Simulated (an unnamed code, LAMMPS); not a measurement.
**Molecular dynamics of amorphous Zn24Cd12Se15S21 (72 atoms)**

Wanted: a short trajectory of amorphous Zn24Cd12Se15S21 (72 atoms) with its pair distributions.

Program: the unnamed code. Level of theory: Kohn-Sham DFT, PBE, PAW (set soft_2, large core), plane waves. Results are calculated unless marked as measured.

## 1. Set-up

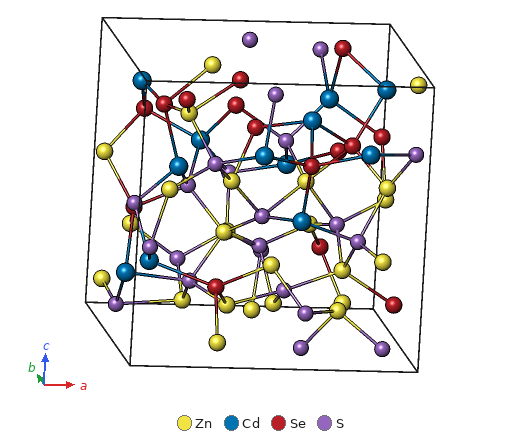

Start, viewed slightly off an axis; zinc yellow, cadmium blue, selenium red, sulfur purple. Bonds to atoms that aren't drawn are left out. Some periodic images of atoms are drawn too.

The cell holds 72 atoms: 24 Zn, 12 Cd, 15 Se and 21 S. Cell: a = 11.871 Å, b = 11.871 Å, c = 11.871 Å, α = 90.0°, β = 90.0°, γ = 90.0°. 72 atoms (24 Zn, 12 Cd, 15 Se, 21 S) placed at random at 4.74 g/cm³, melted at 2500 K for 10 ps at fixed volume with the Stillinger-Weber II-VI potential (Zhou et al., Phys. Rev. B 88, 085309 (2013)). Quenched from 2500 K to 300 K at 500 K/ps and fixed volume, held 5 ps.

What the set-up can't give: The quench rate of 500 K/ps far exceeds what a furnace or splat quench reaches, so expect more defects and frozen-in strain than in a real sample. The starting topology of bonds comes from the classical model. Only the Γ point is sampled, in a cell whose shortest periodic width is 12 Å.

## 2. The classical run that made the cell

A classical potential supplies the starting structure, since it reaches far longer times than DFT.

This step: classical MD, Stillinger-Weber II-VI potential (Zhou et al., Phys. Rev. B 88, 085309 (2013)) (LAMMPS 22 Jul 2025 - Update 4).

in.lmp

```
# melt-quench of Zn24Cd12Se15S21
units metal
atom_style atomic
boundary p p p
region box block 0 11.8708 0 11.8708 0 11.8708
create_box 4 box
mass 1 65.3800   # Zn
mass 2 112.4140   # Cd
mass 3 78.9710   # Se
mass 4 32.0600   # S
create_atoms 1 random 24 708061 NULL overlap 2.05 maxtry 2000
create_atoms 2 random 12 708068 NULL overlap 2.05 maxtry 2000
create_atoms 3 random 15 708075 NULL overlap 2.05 maxtry 2000
create_atoms 4 random 21 708082 NULL overlap 2.05 maxtry 2000
pair_style sw
pair_coeff * * CdTeZnSeHgS0.sw Zn Cd Se S
neigh_modify delay 0 every 1 check yes
thermo_style custom step time temp pe press density
thermo_modify norm yes
timestep 0.001
thermo 100
min_style cg
minimize 1e-4 1e-4 200 2000
reset_timestep 0
velocity all create 2500 708062 mom yes dist gaussian
fix lim all nve/limit 0.05
fix lan all langevin 2500 2500 0.1 708063 zero yes
thermo 500
run 1000 post no
unfix lim
unfix lan
thermo 1666
fix md all nvt temp 2500 2500 0.1
run 10000 post no
unfix md
thermo 440
fix md all nvt temp 2500 300 0.1
run 4400 post no
unfix md
thermo 2500
fix md all nvt temp 300 300 0.1
run 5000 post no
unfix md
write_dump all custom glass.dump id type xs ys zs modify sort id
```

Run with:

```sh
> lmp -in in.lmp -log none -nocite
```

Numbers of over 12 decimals in the logs are rounded to 6 here.

Output:

```text
LAMMPS (22 Jul 2025 - Update 4)
Created orthogonal box = (0 0 0) to (11.8708 11.8708 11.8708)
Created 24 atoms
Created 12 atoms
Created 15 atoms
Created 21 atoms
   Step          Time           Temp          PotEng         Press         Density
         0   0              0              0.85948457     653069.92      4.7409514
       100   0.1            0             -2.2220212      6368.5931      4.7409514
       116   0.116          0             -2.2299323      10066.943      4.7409514
Minimization stats:
  Stopping criterion = energy tolerance
  Energy initial, next-to-last, final =
     0.859484570600255  -2.22971754730144  -2.22993225166648
  Force two-norm initial, final = 128.22983 0.4952978
  Iterations, force evaluations = 116 171
   Step          Time           Temp          PotEng         Press         Density
         0   0              2500          -2.2299323      24717.095      4.7409514
       500   0.5            2908.1901     -1.9324578      78130.655      4.7409514
      1000   1              2539.8759     -1.8757115      45458.974      4.7409514
   Step          Time           Temp          PotEng         Press         Density
      1000   1              2539.8759     -1.8757115      45458.975      4.7409514
      1666   1.666          2299.7578     -1.8513586      80939.139      4.7409514
      3332   3.332          2574.3483     -1.8940364      50669.603      4.7409514
      4998   4.998          2584.3572     -1.9361843      22982.933      4.7409514
      6664   6.664          2612.3986     -1.8606941      57573.645      4.7409514
      8330   8.33           2651.2783     -1.9800525      54557.054      4.7409514
[... 2 lines left out ...]
   Step          Time           Temp          PotEng         Press         Density
[... 11 lines left out ...]
   Step          Time           Temp          PotEng         Press         Density
     15400   15.4           343.28685     -2.3472203      6427.4848      4.7409514
     17500   17.5           309.09572     -2.3682005      5672.7658      4.7409514
     20000   20             280.69994     -2.3810328      5194.017       4.7409514
     20400   20.4           321.44464     -2.3812086      13646.805      4.7409514
```

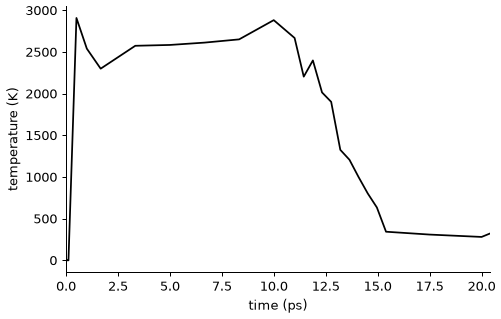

Temperature, plotted against time.

## 3. Dynamics at 900 K

A Nosé–Hoover thermostat steers the temperature while disturbing the dynamics little. The time step is 2.0 fs.

input.yaml

```yaml
crystal:
  lattice:
    - [11.8708, 0.0, 0.0]
    - [0.0, 11.8708, 0.0]
    - [0.0, 0.0, 11.8708]
  atoms:
    - { symbol: Zn, position: [0.7358, 0.15677, 0.17515] }
    - { symbol: Zn, position: [0.85918, 0.80773, 0.0604] }
    - { symbol: Zn, position: [0.19854, 0.2668, 0.83219] }
    - { symbol: Zn, position: [0.95116, 0.58707, 0.47459] }
    - { symbol: Zn, position: [0.49012, 0.12224, 0.33758] }
    - { symbol: Zn, position: [0.29355, 0.75204, 0.07039] }
    - { symbol: Zn, position: [0.98408, 0.23754, 0.95501] }
    - { symbol: Zn, position: [0.78506, 0.40615, 0.2629] }
    - { symbol: Zn, position: [0.00755, 0.83335, 0.56729] }
    - { symbol: Zn, position: [0.1192, 0.1022, 0.5994] }
    - { symbol: Zn, position: [0.6607, 0.52394, 0.546] }
    - { symbol: Zn, position: [0.31817, 0.55515, 0.94036] }
    - { symbol: Zn, position: [0.45554, 0.87973, 0.28786] }
    - { symbol: Zn, position: [0.31027, 0.07099, 0.07242] }
    - { symbol: Zn, position: [0.71524, 0.73067, 0.35136] }
    - { symbol: Zn, position: [0.86532, 0.05193, 0.3722] }
    - { symbol: Zn, position: [0.58799, 0.62056, 0.0951] }
    - { symbol: Zn, position: [0.12764, 0.92569, 0.29643] }
    - { symbol: Zn, position: [0.04718, 0.97293, 0.0908] }
    - { symbol: Zn, position: [0.90929, 0.31211, 0.57556] }
    - { symbol: Zn, position: [0.39762, 0.58919, 0.34755] }
    - { symbol: Zn, position: [0.56476, 0.92228, 0.00469] }
    - { symbol: Zn, position: [0.38686, 0.38032, 0.13773] }
    - { symbol: Zn, position: [0.37483, 0.35557, 0.57822] }
    - { symbol: Cd, position: [0.09403, 0.28978, 0.30745] }
    - { symbol: Cd, position: [0.64539, 0.85273, 0.53257] }
    - { symbol: Cd, position: [0.60719, 0.2367, 0.4676] }
    - { symbol: Cd, position: [0.20954, 0.48457, 0.59732] }
    - { symbol: Cd, position: [0.06358, 0.58598, 0.19906] }
    - { symbol: Cd, position: [0.91205, 0.46061, 0.8871] }
    - { symbol: Cd, position: [0.33812, 0.83508, 0.61529] }
    - { symbol: Cd, position: [0.4329, 0.05225, 0.73458] }
    - { symbol: Cd, position: [0.75839, 0.72158, 0.79445] }
    - { symbol: Cd, position: [0.6384, 0.3281, 0.80205] }
    - { symbol: Cd, position: [0.80402, 0.06327, 0.74453] }
    - { symbol: Cd, position: [0.10543, 0.72441, 0.84271] }
    - { symbol: Se, position: [0.79856, 0.42537, 0.69589] }
    - { symbol: Se, position: [0.3767, 0.30661, 0.9449] }
    - { symbol: Se, position: [0.43301, 0.705, 0.76827] }
    - { symbol: Se, position: [0.1468, 0.48594, 0.81428] }
    - { symbol: Se, position: [0.94103, 0.67702, 0.67456] }
    - { symbol: Se, position: [0.10449, 0.73327, 0.39697] }
    - { symbol: Se, position: [0.96776, 0.38738, 0.14943] }
    - { symbol: Se, position: [0.31753, 0.21273, 0.23675] }
    - { symbol: Se, position: [0.61681, 0.16073, 0.67886] }
    - { symbol: Se, position: [0.83891, 0.95077, 0.5618] }
    - { symbol: Se, position: [0.7852, 0.89756, 0.23583] }
    - { symbol: Se, position: [0.15436, 0.06181, 0.92451] }
    - { symbol: Se, position: [0.4635, 0.45324, 0.74691] }
    - { symbol: Se, position: [0.77763, 0.61958, 0.99498] }
    - { symbol: Se, position: [0.15176, 0.91853, 0.70338] }
    - { symbol: S, position: [0.2747, 0.6611, 0.49326] }
    - { symbol: S, position: [0.61081, 0.6879, 0.65099] }
    - { symbol: S, position: [0.47511, 0.74911, 0.98919] }
    - { symbol: S, position: [0.59875, 0.00205, 0.19672] }
    - { symbol: S, position: [0.98198, 0.19078, 0.72139] }
    - { symbol: S, position: [0.63102, 0.24853, 0.0217] }
    - { symbol: S, position: [0.80773, 0.25093, 0.39755] }
    - { symbol: S, position: [0.29508, 0.91203, 0.18109] }
    - { symbol: S, position: [0.06037, 0.09158, 0.39722] }
    - { symbol: S, position: [0.78131, 0.5528, 0.39108] }
    - { symbol: S, position: [0.50141, 0.43922, 0.43906] }
    - { symbol: S, position: [0.46414, 0.95296, 0.47729] }
    - { symbol: S, position: [0.75094, 0.92025, 0.9237] }
    - { symbol: S, position: [0.4638, 0.07848, 0.94522] }
    - { symbol: S, position: [0.28447, 0.56653, 0.17893] }
    - { symbol: S, position: [0.28789, 0.19442, 0.67221] }
    - { symbol: S, position: [0.58848, 0.41623, 0.18589] }
    - { symbol: S, position: [0.54248, 0.70214, 0.27786] }
    - { symbol: S, position: [0.05212, 0.41777, 0.47968] }
    - { symbol: S, position: [0.06611, 0.76413, 0.04827] }
    - { symbol: S, position: [0.88785, 0.09406, 0.058] }
kpoints:
  mp_grid: { grid: [1, 1, 1] }
hamiltonian:
  xc: pbe
  pseudopotentials: { kind: paw, core: large }
scf:
  occupations: { method: gaussian, width: 0.05 }
output:
  forces: true
md:
  timestep: 2.0
  n_steps: 65
  ensemble: nvt_nose_hoover
  temperature: 900
  initial_velocities: maxwell_boltzmann
  seed: 2414
```

Run with:

```sh
> dft run input.yaml --threads 4 --pin off --max-ram 8192MiB --backend cpu --events-out ev --progress --plain --runs-dir out
```

Output:

```text
Warning: md: disabling space-group detection — thermal motion breaks the input geometry's symmetry, so no spatial operation reduces the k-mesh or symmetrises the density; time reversal is kept, so that k and −k are solved as one point where they differ and the mesh holds both, and exact exchange and, on two spinor components, a DFT+U term hold to it where the run has them: [...]
Engine: dft, aarch64-unknown-linux-gnu
Pseudopotentials: kind: paw
Pseudopotential: Zn, paw, valence charge 12, recommended cutoff 420 eV (normal), Zn.paw
Pseudopotential: Cd, paw, valence charge 20, recommended cutoff 420 eV (normal), Cd.paw
Pseudopotential: Se, paw, valence charge 6, recommended cutoff 420 eV (normal), Se.paw#standard-large-core
Pseudopotential: S, paw, valence charge 6, recommended cutoff 420 eV (normal), S.paw
[... 5 lines on functional and potentials left out ...]
Crystal: 72 atoms, lattice volume = 1672.784 Å³
Basis set: ecut = 420 eV, 32675 PW (Γ), exchange–correlation on 160×160×160 points (8 copies of the dense FFT grid, shifted against one another)
Bands: 447, of which v1, the nominal top of the filled ones, is band 372 counted from 1 (371 counted from 0)
Symmetry: 1 space group operations
k-points: 1
[... 9 lines on functional and potentials left out ...]
Initial density: superposition of atomic densities (chi_scale 0.1, normalization cell, long waves kept (reshape's long-wave potential 0.35 eV rms))
Initial wavefunctions: pseudopotential atomic-orbital guess
Functional: x = pbe(κ = 0.804, μ = 0.219515), c = pbe(β = 0.066725)
SCF iter   1: F=—  HF=-236355.058237 eV  |F-HF|=—  |Δ(HF+E_count)|=         —  Δρ=3.67e-2  dr2=4.64e1  ethr=3.10e-3  ⟨swp⟩=8.0  Hψ=1859  notcnv=0  defer=37
preconditioner: auto → LDOS  [insulator: Δε(μ)=0.130 eV  Ē_g=10.266 eV  σ=0.050 eV  W_gap=0.93  n_scr=388 (ndim 8)  ℏωp=23.1 eV  f_vac=0.039  D(μ)=8.43/eV (n_scr^D=26)  ε∞_Penn≈6.1  β→1.0]
SCF iter   2: F=—  HF=-236360.384573 eV  |F-HF|=—  |Δ(HF+E_count)|=    5.33e0  Δρ=4.07e-2  dr2=6.91e1  ethr=3.10e-3  ⟨swp⟩=3.0  Hψ=904  notcnv=0  defer=66
preconditioner: auto → Resta (q_TF=auto, 2.384 Å⁻¹)  ε∞=6.9  [insulator: Δε(μ)=0.183 eV  Ē_g=9.544 eV  σ=0.050 eV  W_gap=0.99  n_scr=388 (ndim 8)  ℏωp=23.1 eV  f_vac=0.057  D(μ)=1.62/eV (n_scr^D=0)  ε∞_Penn≈6.9  β→0.5]
SCF iter   3: F=—  HF=-236347.831449 eV  |F-HF|=—  |Δ(HF+E_count)|=    1.26e1  Δρ=9.47e-3  dr2=2.93e0  ethr=3.10e-3  ⟨swp⟩=3.0  Hψ=820  notcnv=0  defer=65
SCF iter   4: F=—  HF=-236347.511287 eV  |F-HF|=—  |Δ(HF+E_count)|=   3.20e-1  Δρ=6.48e-3  dr2=1.58e0  ethr=3.93e-4  ⟨swp⟩=3.0  Hψ=659  notcnv=0  defer=64
SCF iter   5: F=—  HF=-236347.657241 eV  |F-HF|=—  |Δ(HF+E_count)|=   1.46e-1  Δρ=6.69e-3  dr2=3.11e0  ethr=2.13e-4  ⟨swp⟩=2.0  Hψ=683  notcnv=0  defer=64
SCF iter   6: F=—  HF=-236347.468496 eV  |F-HF|=—  |Δ(HF+E_count)|=   1.89e-1  Δρ=3.27e-3  dr2=7.26e-1  ethr=2.13e-4  ⟨swp⟩=2.0  Hψ=525  notcnv=0  defer=64
SCF iter   7: F=—  HF=-236347.435864 eV  |F-HF|=—  |Δ(HF+E_count)|=   3.26e-2  Δρ=1.96e-3  dr2=2.61e-1  ethr=9.76e-5  ⟨swp⟩=1.0  Hψ=383  notcnv=0  defer=64
SCF iter   8: F=—  HF=-236347.435457 eV  |F-HF|=—  |Δ(HF+E_count)|=   4.07e-4  Δρ=2.06e-3  dr2=2.96e-1  ethr=3.51e-5  ⟨swp⟩=2.0  Hψ=456  notcnv=0  defer=64
SCF iter   9: F=—  HF=-236347.429137 eV  |F-HF|=—  |Δ(HF+E_count)|=   6.32e-3  Δρ=7.11e-4  dr2=3.07e-2  ethr=3.51e-5  ⟨swp⟩=1.0  Hψ=383  notcnv=0  defer=64
SCF iter  10: F=—  HF=-236347.428859 eV  |F-HF|=—  |Δ(HF+E_count)|=   2.79e-4  Δρ=2.97e-4  dr2=3.30e-3  ethr=4.12e-6  ⟨swp⟩=2.0  Hψ=514  notcnv=0  defer=64
SCF iter  11: F=—  HF=-236347.429550 eV  |F-HF|=—  |Δ(HF+E_count)|=   6.91e-4  Δρ=1.35e-4  dr2=6.88e-4  ethr=4.43e-7  ⟨swp⟩=2.0  Hψ=673  notcnv=0  defer=64
SCF iter  12: F=—  HF=-236347.429812 eV  |F-HF|=—  |Δ(HF+E_count)|=   2.63e-4  Δρ=9.99e-5  dr2=4.91e-4  ethr=9.25e-8  ⟨swp⟩=2.0  Hψ=505  notcnv=0  defer=64
[...]
md step     5: t =    10.00 fs  T =   877.6 K  F+E_penalty+E_count = -236347.22312030 eV  E_kin = 8.053873 eV  conserved = -236339.16964886 eV  (7 SCF iters)
md step     7: t =    14.00 fs  T =   862.1 K  F+E_penalty+E_count = -236347.07924170 eV  E_kin = 7.911606 eV  conserved = -236339.16901689 eV  (6 SCF iters)
md step     9: t =    18.00 fs  T =   848.9 K  F+E_penalty+E_count = -236346.95526454 eV  E_kin = 7.790298 eV  conserved = -236339.16837168 eV  (7 SCF iters)
md step    11: t =    22.00 fs  T =   842.4 K  F+E_penalty+E_count = -236346.89311324 eV  E_kin = 7.731510 eV  conserved = -236339.16842124 eV  (7 SCF iters)
md step    13: t =    26.00 fs  T =   843.5 K  F+E_penalty+E_count = -236346.89928443 eV  E_kin = 7.741380 eV  conserved = -236339.16972724 eV  (6 SCF iters)
md step    15: t =    30.00 fs  T =   845.4 K  F+E_penalty+E_count = -236346.91266751 eV  E_kin = 7.758606 eV  conserved = -236339.17251799 eV  (7 SCF iters)
md step    17: t =    34.00 fs  T =   834.4 K  F+E_penalty+E_count = -236346.80586098 eV  E_kin = 7.657714 eV  conserved = -236339.17482964 eV  (5 SCF iters)
md step    19: t =    38.00 fs  T =   805.0 K  F+E_penalty+E_count = -236346.52204570 eV  E_kin = 7.387682 eV  conserved = -236339.17099669 eV  (5 SCF iters)
md step    21: t =    42.00 fs  T =   788.3 K  F+E_penalty+E_count = -236346.34953450 eV  E_kin = 7.234992 eV  conserved = -236339.16341481 eV  (5 SCF iters)
md step    23: t =    46.00 fs  T =   826.4 K  F+E_penalty+E_count = -236346.68767785 eV  E_kin = 7.584152 eV  conserved = -236339.16783124 eV  (5 SCF iters)
md step    25: t =    50.00 fs  T =   895.2 K  F+E_penalty+E_count = -236347.30824614 eV  E_kin = 8.215946 eV  conserved = -236339.17545438 eV  (4 SCF iters)
[...]
md step    57: t =   114.00 fs  T =   968.7 K  F+E_penalty+E_count = -236347.79365234 eV  E_kin = 8.890305 eV  conserved = -236339.16905858 eV  (7 SCF iters)
md step    59: t =   118.00 fs  T =  1002.7 K  F+E_penalty+E_count = -236348.10400508 eV  E_kin = 9.202090 eV  conserved = -236339.17046530 eV  (9 SCF iters)
md step    61: t =   122.00 fs  T =  1036.6 K  F+E_penalty+E_count = -236348.41775487 eV  E_kin = 9.513374 eV  conserved = -236339.17253042 eV  (8 SCF iters)
md step    63: t =   126.00 fs  T =  1057.4 K  F+E_penalty+E_count = -236348.61700984 eV  E_kin = 9.704656 eV  conserved = -236339.17528957 eV  (4 SCF iters)
md step    65: t =   130.00 fs  T =  1050.3 K  F+E_penalty+E_count = -236348.56396479 eV  E_kin = 9.638692 eV  conserved = -236339.17709973 eV  (13 SCF iters)
SCF converged after 13 iterations
Free energy (F): -236348.563965 eV
Harris-Foulkes:  -236348.563965 eV  (|F-HF|=1.37e-8)
Internal energy: -236348.554159 eV  (E = F + TS)
E sigma→0 (E₀):  -236348.559062 eV
Entropy (-TS):   -0.009806 eV (-0.136 meV/atom)
Fermi energy:    6.992056 eV
--- Per-component energies (eV) ---
  E_band       = -6383.322715
  E_kinetic    = 12937.118330
  E_local      = -102537.397353  (includes V_loc(G=0)·N_el)
  E_nonlocal   = 16552.131339
  E_hartree    = 44930.856336
  E_xc         = -10287.468118
  E_vxc        = -6937.252685  (∫ρ·V_xc dr)
  E_paw        = -138553.189007  (= ΣΔE_a)
  E_vpaw       = -16259.622392  (= ΣTr[D̂ρ^β])
  E_aug_tail   = -0.008446  (compensation charges beyond the density's cutoff)
  E_ewald      = -59390.597241
  E_smearing   = -0.009806  (= −TS)
  E_closure    = 0.000000  (closes the sum)
  Σ components = -236348.563965   (vs F -236348.563965, Δ=0.00e0)
--- Forces (eV/Å), atoms counted from 1 ---
  atom   1  Zn    -0.88551392    -0.08109410     0.33050367
  atom   2  Zn     1.02823643    -0.69636957     1.10857429
  atom   3  Zn     0.87122733    -0.72382305    -0.30331320
  atom   4  Zn    -0.55134869    -0.96029850     0.64854615
  atom   5  Zn    -0.08670207    -0.08889173    -0.52534709
  atom   6  Zn     0.37068478     0.14975273    -0.11074104
  atom   7  Zn    -0.13378570    -0.14618390     0.43629356
  atom   8  Zn     0.63195503     0.09138380    -0.23388352
  atom   9  Zn     0.61127138    -0.22994991     0.56952187
  atom  10  Zn     0.21385355     0.41014760     0.38133420
  atom  11  Zn    -0.29698829     0.65178886     0.81405285
  atom  12  Zn     0.18872886    -0.34271984     1.27550908
  atom  13  Zn    -0.88427772     1.69173692     0.41062571
  atom  14  Zn    -1.80527790    -0.36032126     0.57629124
[...]
atom  71  S      0.30865793    -0.42845783    -0.09561035
  atom  72  S     -0.52800587     0.32575920    -0.11033090
  max |Σ_I F_I| component: 1.58e-5 eV/Å
--- MD trajectory: 65 steps, t = 0.0 → 130.0 fs ---
  final state: T = 1050.3 K   F+E_penalty+E_count = -236348.56396479 eV   E_kin = 9.638692 eV
  conserved energy: peak-to-peak 1.368e-2 eV (1.901e-4 eV/atom) over 130.0 fs
```

It took 21 min on 4 threads of Arm Neoverse V1, shared host; peak memory 2.5 GiB; 81 min of CPU time.

The program notes that potentials were chosen by core size and it switched symmetry off.

Rows from the run:

```
time (fs)  T (K)  potential (meV/atom)  conserved (meV/atom)
      0.0    900                   0.0                  0.00
      8.0    885                   2.0                  0.01
     18.0    849                   6.6                  0.03
     26.0    844                   7.4                  0.01
     34.0    834                   8.7                 -0.06
     44.0    800                  13.6                  0.09
     52.0    924                  -1.9                 -0.08
     60.0    972                  -7.3                 -0.02
     70.0    972                  -6.8                  0.00
     78.0    965                  -5.5                  0.00
     86.0    946                  -2.7                  0.00
     96.0    918                   1.0                  0.01
    104.0    918                   1.2                  0.02
    112.0    954                  -3.2                  0.02
    122.0   1037                 -13.7                 -0.03
    130.0   1050                 -15.7                 -0.10
```

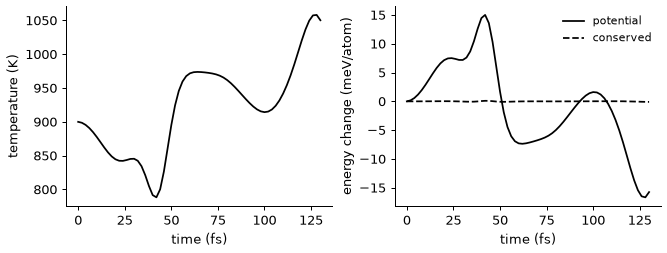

Temperature and energies against time.

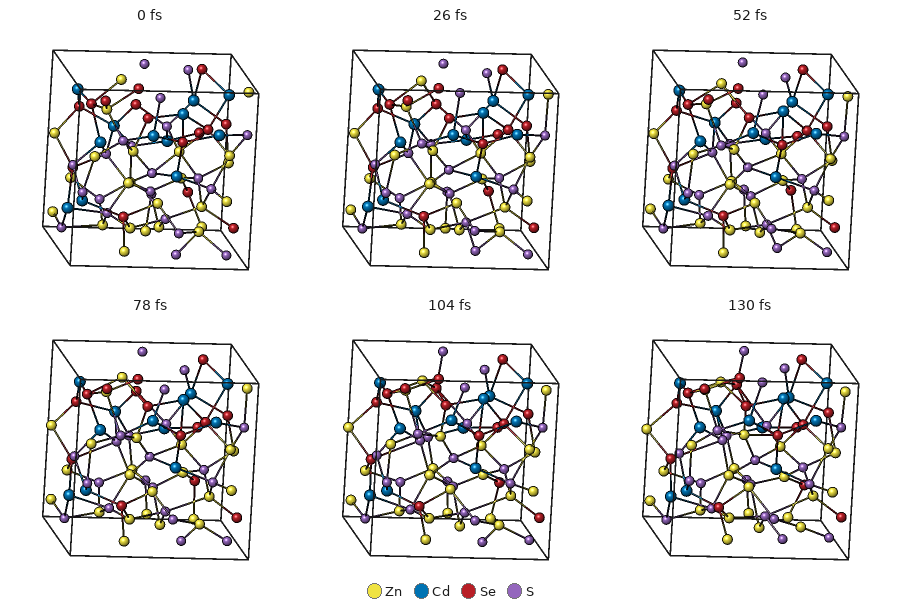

6 frames of the run. Bonds to atoms that aren't drawn are left out.

Mean square displacement from the first frame to the last: Zn 0.39 Å², Cd 0.20 Å², Se 0.24 Å², S 0.33 Å².

The mean square displacement by time lag:

```
time lag (fs)  Cd (Å²)   S (Å²)  Se (Å²)  Zn (Å²)
           10  0.00174  0.00722  0.00287  0.00352
           20  0.00697   0.0269   0.0112   0.0139
           30   0.0156   0.0548   0.0244   0.0305
           40   0.0275   0.0856   0.0416   0.0528
           50   0.0423    0.116   0.0617   0.0799
           60   0.0598    0.144   0.0835    0.111
```

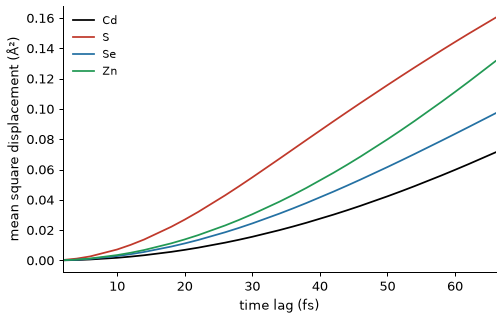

Mean square displacement against time lag.

Over the second half of 130 fs the temperature averages 967 K with swings of 44 K r.m.s. The conserved energy stays within 0.19 meV/atom, peak to peak. From first frame to last Zn has the largest mean square displacement, 0.39 Å² at the end; the farthest move is 1.13 Å. The count of bonds goes from 137 in the first frame to 133 in the last, by one set of cutoffs: 9 pairs passed out of them and 5 came within. The run spans 0.13 ps, too short for its means to be equilibrium values.

(Continued in part 2 of 2.)

[Logs are printed without paths, hosts, clocks, repeated set-up lines and the standing remarks that a program may print on its own settings, such as how far it seeks lower states.]

[Hosts, paths, dates, database ids (printed as entryN), source tags and the programs' standing remarks are cut or masked in the printed files.]
